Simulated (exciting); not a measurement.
Consider CsBr, space group Pm-3m.

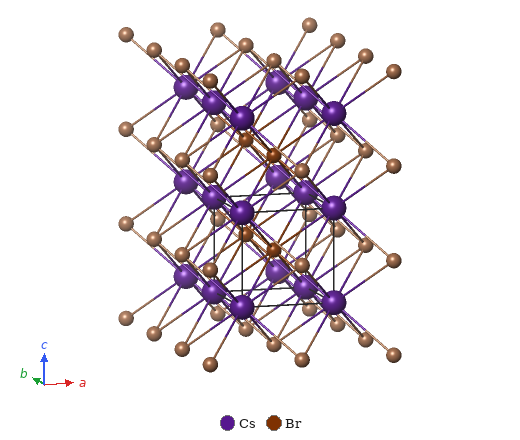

The structure (caesium purple, bromine brown). 1×2×2 cells are drawn. Some periodic images of atoms are drawn too.

```cif
data_structure
_symmetry_space_group_name_H-M 'P 1'
_symmetry_Int_Tables_number 1
_cell_length_a 4.2860
_cell_length_b 4.2860
_cell_length_c 4.2860
_cell_angle_alpha 90.000
_cell_angle_beta 90.000
_cell_angle_gamma 90.000
_cell_volume 78.73
loop_
_atom_site_label
_atom_site_type_symbol
_atom_site_fract_x
_atom_site_fract_y
_atom_site_fract_z
_atom_site_occupancy
Cs1 Cs 0.00000 0.00000 0.00000 1
Br2 Br 0.50000 0.50000 0.50000 1
```

Absorber: atom 2, with 8 Cs at 3.71 Å (cubic, site symmetry m-3m). Method: exciting, all-electron LAPW+lo, PBE, exchange and screened direct term (singlet BSE), 4×4×4 shifted k points, 40 conduction bands, |G+q| up to 3 bohr⁻¹, full RPA screening with nempty = 67, Lorentzian half width 1.26 eV.

The database entry behind the starting cell differs from later determinations by our own check (0.1 to 0.3 % short, probably kX units), so it need not match the best structure at ambient conditions.

Q: What does the Br K spectrum look like, and is there a bound core exciton?

Bound core exciton? Undecided on this mesh: the first bright state (over 5 % of the brightest) lies at -0.20 eV from the Kohn–Sham onset and at -0.68 eV from the lowest bare transition of its own mesh; weaker or dark states reach down to -1.05 eV. Maxima (height): 0.8 eV (1.00), 6.4 eV (0.46) and 15.1 eV (0.54).

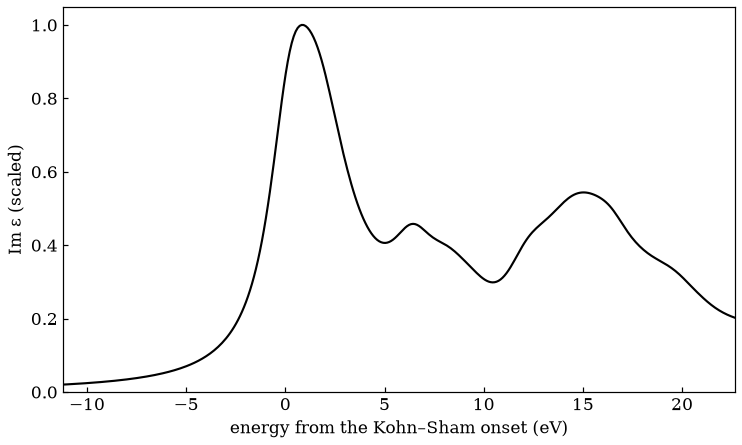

Energy from the Kohn–Sham onset, core level to the lowest empty state found on the meshes used; Im ε in relative units.

Binding energies aren't converged on 64 k points, and fine structure above the first lines is partly noise of the mesh. The kernel cutoff is low for a compact core orbital, so the effect of exchange is a lower bound. The zero comes from the unshifted 3×3×3 ground-state mesh; it is exact only where the band minimum lies on that mesh. The Kohn–Sham onset, 13310 eV, is no photon energy: the scale needs a rigid shift. No quasiparticle correction widens the gap or stretches the bands. Vibrations and energy-dependent lifetimes are left out. The structure is a published determination, not relaxed.

Measured cost of this study's runs, whether or not they are used above (exciting, PBE, LAPW, CsBr, 2 atoms), all on 2 MPI ranks of Intel Xeon at 2.50GHz (Skylake/Cascade Lake), shared host:

| run | k-mesh | empty bands | runs | wall time |
| --- | --- | --- | --- | --- |
| SCF | 3×3×3 | – | 2 | 74 to 81 s each |
| core-level BSE | 4×4×4 | 40 | 1 | 1.5 h |

Each time is that of one step. Some steps read the files of earlier runs, which need not all be listed here.

[Banner, clock and machine lines of the logs are left out without a mark of their own.]

[Logs are printed without paths, hosts, clocks, repeated set-up lines and the standing remarks that a program may print on its own settings, such as how far it seeks lower states.]

[Hosts, paths, dates, database ids (printed as entryN), source tags and the programs' standing remarks are cut or masked in the printed files.]
